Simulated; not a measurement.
Run report: TiTc, field-gradient calculation

TiTc (Pm-3m, 2 atoms in the cell), computed with DFT, PBEsol, PAW with the program's default frozen-core files, scalar-relativistic, no spin polarisation.

The structure derives from an entry of the Crystallography Open Database. Its volume is 0.98 times that of the source entry. It belongs to a series of runs on one base structure; here: volume scaled by 0.98, PAW files. Figures and captions count atoms from 1; the log counts them from 0 in places.

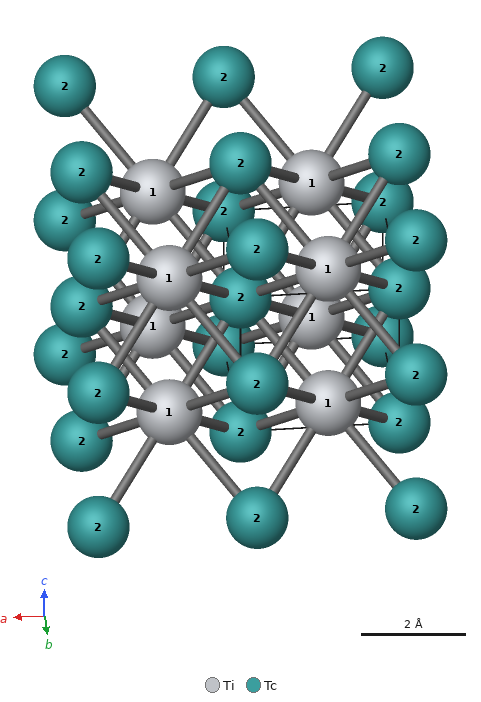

Figure 1. The structure (ball-and-stick view of the cell of the calculation, repeated 2 × 2 × 2, seen at an oblique angle; atoms are numbered from 1 in the order of the input).

Summary:

| quantity | value |
| --- | --- |
| outcome | converged |
| space group (tolerance 0.01 Å) | Pm-3m (221) |
| electrons treated | 27 |
| free energy | −7812.5792 eV |
| Fermi energy | 18.335 eV |
| pressure | −4.20 GPa |
| field gradient V_zz (10²¹ V/m²) | zero at all sites |
| largest force (length of the vector) | under 0.001 eV/Å |
| hardware | 1 thread of Intel Xeon (Granite Rapids), 192 GiB of memory available, shared host |
| wall time | 2.6 s |
| peak memory | 0.44 GiB |

The program warns: the field gradients leave out spin–orbit coupling.

The input:
```yaml
crystal:
  lattice:
    - [3.0891268879, 0.0, 0.0]
    - [0.0, 3.0891268879, 0.0]
    - [0.0, 0.0, 3.0891268879]
  atoms:
    - { symbol: Ti, position: [0.5, 0.5, 0.5] }
    - { symbol: Tc, position: [0.0, 0.0, 0.0] }
kpoints:
  mp_grid: { grid: [12, 12, 12] }
scf:
  occupations: { method: fermi_dirac, width: 0.08 }
hamiltonian:
  xc: pbesol
  pseudopotentials: { kind: paw }
output:
  forces: true
  stress: true
  eigenvalues: true
  efg: { contact_densities: true }
  write_density: true
  write_potential: true
  elf: true
  volumetric_format: npy
```

Launch command:
```bash
dft run input.yaml --threads 1 --pin off --max-ram 3072MiB --backend cpu --events-out ev --progress --plain --runs-dir out
```

The program's output:
```
Tc: output.efg is read without spin–orbit coupling, which moves field gradients at and beside such atoms by some per cent and up to a factor of two; PAW files take it under magnetization.noncollinear and magnetization.spin_orbit
Engine: dft, x86_64-unknown-linux-gnu
Pseudopotentials: kind: paw
Pseudopotential: Ti, paw, valence charge 12, recommended cutoff 420 eV (normal), Ti.paw
Pseudopotential: Tc, paw, valence charge 15, recommended cutoff 500 eV (normal), Tc.paw
Functional definition: PBEsol
  exchange = pbesol_x
  correlation = pbesol_c
Crystal: 2 atoms, lattice volume = 29.479 Å³
Basis set: ecut = 500 eV, 739 PW (Γ), exchange–correlation on 48×48×48 points (8 copies of the dense FFT grid, shifted against one another)
Bands: 18, of which v1, the nominal top of the filled ones, is band 14 counted from 1 (13 counted from 0)
Symmetry: 48 space group operations
Space group: Pm-3m (ITA 221), of the structure as read, at distance tolerance 3.1e-5 Å
k-points: 84 of 1728
Non-local potential: Ti, projectors of the file, l = 0: 3, l = 1: 2, l = 2: 3, l = 3: 1
Non-local potential: Tc, projectors of the file, l = 0: 3, l = 1: 3, l = 2: 2, l = 3: 2
PAW form: soft (Blöchl's): semilocal exchange-correlation on the pseudo side does not see the compensation charge
PAW frozen core: Ti, regenerated for the run's functional, and the local potential with it (the file was generated under x = pbe(κ = 0.804, μ = 0.2195149727645171), c = pbe(β = 0.06672455060314922))
PAW frozen core: Tc, regenerated for the run's functional, and the local potential with it (the file was generated under x = pbe(κ = 0.804, μ = 0.2195149727645171), c = pbe(β = 0.06672455060314922))
PAW one-centre angular grid: Ti, 590 points (default); XC on 64 Gauss nodes
PAW one-centre angular grid: Tc, 590 points (default); XC on 64 Gauss nodes
Initial density: superposition of atomic densities (chi_scale 0.1, normalization cell, long waves kept (reshape's long-wave potential 0.00 eV rms))
Initial wavefunctions: pseudopotential atomic-orbital guess
Functional: x = pbesol(κ = 0.804, μ = 0.12345679012345678), c = pbesol(β = 0.046)
SCF iter   1: F=—  HF=-7812.954956 eV  |F-HF|=—  |Δ(HF+E_count)|=         —  Δρ=6.60e-2  dr2=1.11e0  ethr=3.10e-3  ⟨swp⟩=4.8  Hψ=6034  notcnv=0
preconditioner: auto → none  [metal: Δε(μ)=0.085 eV  Ē_g=4.732 eV  σ=0.080 eV  W_gap=0.26  n_scr=6 (ndim 8)  ℏωp=22.7 eV  f_vac=0.000  D(μ)=1.25/eV (n_scr^D=6)  sad-step TF]
SCF iter   2: F=—  HF=-7812.660060 eV  |F-HF|=—  |Δ(HF+E_count)|=   2.95e-1  Δρ=3.31e-2  dr2=2.64e-1  ethr=3.10e-3  ⟨swp⟩=2.6  Hψ=2840  notcnv=0
SCF iter   3: F=—  HF=-7812.578754 eV  |F-HF|=—  |Δ(HF+E_count)|=   8.13e-2  Δρ=3.12e-3  dr2=1.29e-3  ethr=9.80e-4  ⟨swp⟩=3.0  Hψ=3009  notcnv=0
SCF iter   4: F=—  HF=-7812.579198 eV  |F-HF|=—  |Δ(HF+E_count)|=   4.44e-4  Δρ=4.09e-4  dr2=6.48e-5  ethr=4.78e-6  ⟨swp⟩=2.2  Hψ=2527  notcnv=0
SCF iter   5: F=—  HF=-7812.579188 eV  |F-HF|=—  |Δ(HF+E_count)|=   9.94e-6  Δρ=6.57e-5  dr2=1.41e-6  ethr=2.40e-7  ⟨swp⟩=2.0  Hψ=1670  notcnv=0
SCF iter   6: F=-7812.579188 eV  HF=-7812.579188 eV  |F-HF|=7.83e-10  |Δ(HF+E_count)|=   6.75e-8  Δρ=7.11e-6  dr2=4.89e-9  ethr=3.70e-10  ⟨swp⟩=8.4  Hψ=9552  notcnv=0
SCF 1 converged in 6 iterations: F = -7812.579188 eV  dr2 = 4.89e-9
  greatest PAW one-centre occupation: 0.999 electrons in one spin orbital (limit 2), on the Ti atom at site 0 (counted from 0), in its partial waves of l = 0
```

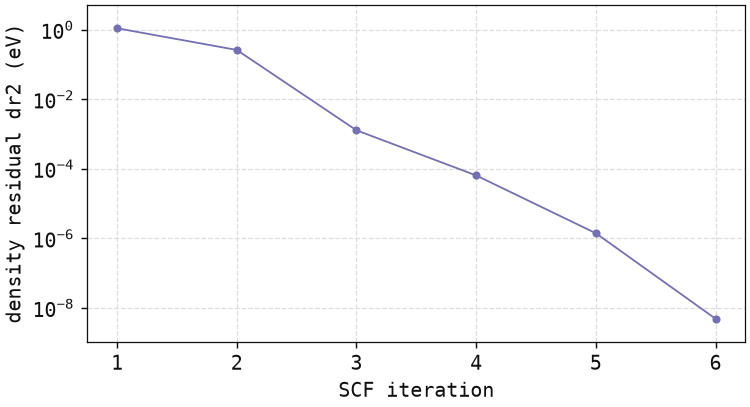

Figure 2. Convergence of the self-consistent field: density residual dr2 against the SCF iteration. The residual falls at every step.

```
SCF converged after 6 iterations
Free energy (F): -7812.579188 eV
Harris-Foulkes:  -7812.579188 eV  (|F-HF|=7.83e-10)
Internal energy: -7812.545711 eV  (E = F + TS)
E sigma→0 (E₀):  -7812.562450 eV
Entropy (-TS):   -0.033477 eV (-16.738 meV/atom)
Fermi energy:    18.334619 eV
--- Per-component energies (eV) ---
  E_band       = -194.081618
  E_kinetic    = 898.889221
  E_local      = -1954.996819  (includes V_loc(G=0)·N_el)
  E_nonlocal   = 296.539127
  E_hartree    = 637.369398
  E_xc         = -335.863187
  E_vxc        = -417.252137  (∫ρ·V_xc dr)
  E_paw        = -4241.829940  (= ΣΔE_a)
  E_vpaw       = -291.998167  (= ΣTr[D̂ρ^β])
  E_aug_tail   = 0.000078  (compensation charges beyond the density's cutoff)
  E_ewald      = -3113.019817
  E_core_change = 0.366229  (= ΣΔE_core)
  E_smearing   = -0.033477  (= −TS)
  E_closure    = -0.000000  (closes the sum)
  Σ components = -7812.579188   (vs F -7812.579188, Δ=0.00e0)
--- Forces (eV/Å), atoms counted from 1 ---
  atom   1  Ti     0.00000000    -0.00000000    -0.00000000
  atom   2  Tc    -0.00000000     0.00000000     0.00000000
  max |Σ_I F_I| component: 3.17e-29 eV/Å
--- Stress (GPa, compression-positive) ---
       -4.195615       0.000000       0.000000
        0.000000      -4.195615      -0.000000
        0.000000       0.000000      -4.195615
  P = ⅓ Tr σ = -4.1956 GPa (-41.956 kbar)
--- PAW observables at the nuclei: V_zz in 10²¹ V/m², potentials from the cell's mean, atoms counted from 1 ---
  atom   1  Ti V_zz =    +0.000000   η = 0.0000   by run symmetry: forbidden
            electrostatic potential = -2537.699504 V   contact ρ = 56646.149149 e/Å³
  atom   2  Tc V_zz =    -0.000000   η = 0.0000   by run symmetry: forbidden
            electrostatic potential = -6581.347976 V   contact ρ = 681485.246458 e/Å³
--- Band table (eV; the first three rows and the last of 84) ---
  k-point 0: bands = ["-47.6454", "-37.6411", "-19.6717", "-19.6717", "-19.6717", "-13.8954", "-13.8954", "-13.8954", "11.8559", "14.2607", "14.2607", "18.0843", "18.0843", "18.0843", "20.9287", "20.9287", "22.6886", "22.6886"]
  k-point 1: bands = ["-47.6441", "-37.6402", "-19.6843", "-19.6692", "-19.6692", "-13.9131", "-13.8967", "-13.8967", "12.0019", "14.3340", "14.3730", "18.0611", "18.0611", "18.1387", "20.7789", "20.9816", "22.3897", "22.3897"]
  k-point 2: bands = ["-47.6407", "-37.6377", "-19.7187", "-19.6623", "-19.6623", "-13.9610", "-13.9002", "-13.9002", "12.4224", "14.5501", "14.6870", "18.0034", "18.0034", "18.2982", "20.3586", "21.1294", "21.7157", "21.7157"]
  k-point 83: bands = ["-47.5940", "-37.5826", "-19.8242", "-19.8242", "-19.8242", "-14.1126", "-14.1126", "-14.1126", "15.8879", "15.8879", "15.8879", "17.7544", "17.7544", "17.7544", "20.6085", "20.6085", "22.0339", "22.0339"]
```

File rho_z.tsv:
```
# z_ang	rho[e/angstrom^3]
# format = dft-planar-average/11
# lattice	3.089126888	0.000000000	0.000000000
# lattice	0.000000000	3.089126888	0.000000000
# lattice	0.000000000	0.000000000	3.089126888
# sites	2
# site	22	1.544563444	1.544563444	1.544563444
# site	43	0.000000000	0.000000000	0.000000000
0.000000	1.342693e0
0.128714	1.318850e0
0.257427	1.225187e0
0.386141	1.040706e0
0.514854	8.061243e-1
0.643568	6.022345e-1
0.772282	4.927119e-1
0.900995	5.069210e-1
1.029709	6.389831e-1
1.158423	8.428472e-1
1.287136	1.045361e0
1.415850	1.183948e0
1.544563	1.231586e0
1.673277	1.183948e0
1.801991	1.045361e0
1.930704	8.428472e-1
2.059418	6.389831e-1
2.188132	5.069210e-1
2.316845	4.927119e-1
2.445559	6.022345e-1
2.574272	8.061243e-1
2.702986	1.040706e0
2.831700	1.225187e0
2.960413	1.318850e0
```

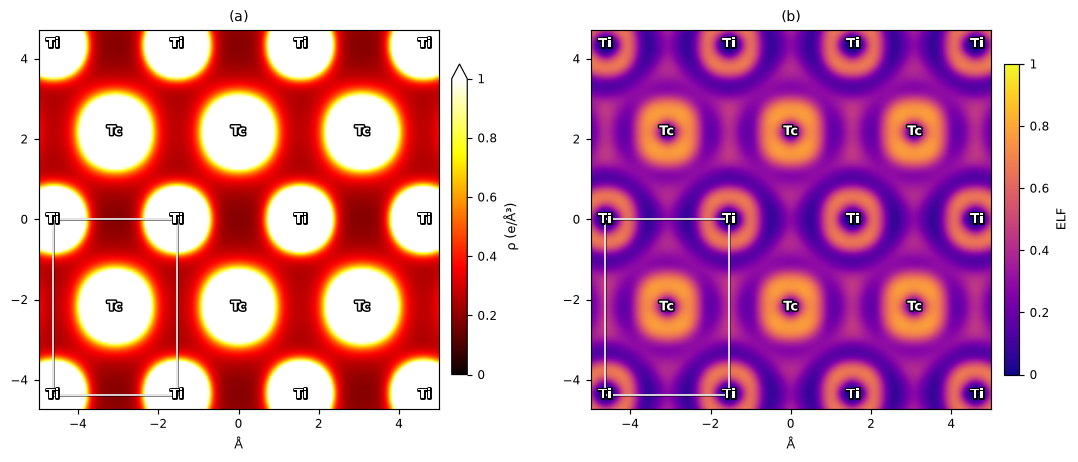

Figure 3. (a) valence pseudo-density; (b) electron localisation function on the (101̄) plane of the conventional cell. Ti–Tc (2.68 Å): ρ is about 0.34 e/Å³ halfway; the ELF is about 0.30 at the midpoint (no localised pair between them). Away from the nuclei the density in this plane falls to 0.19 e/Å³ at its lowest. The strong features right at Ti and Tc lie inside the PAW spheres (semicore, d or f shells) and say nothing about bonding. In a PAW calculation such maps are meaningful between the atoms, not at the nuclei.
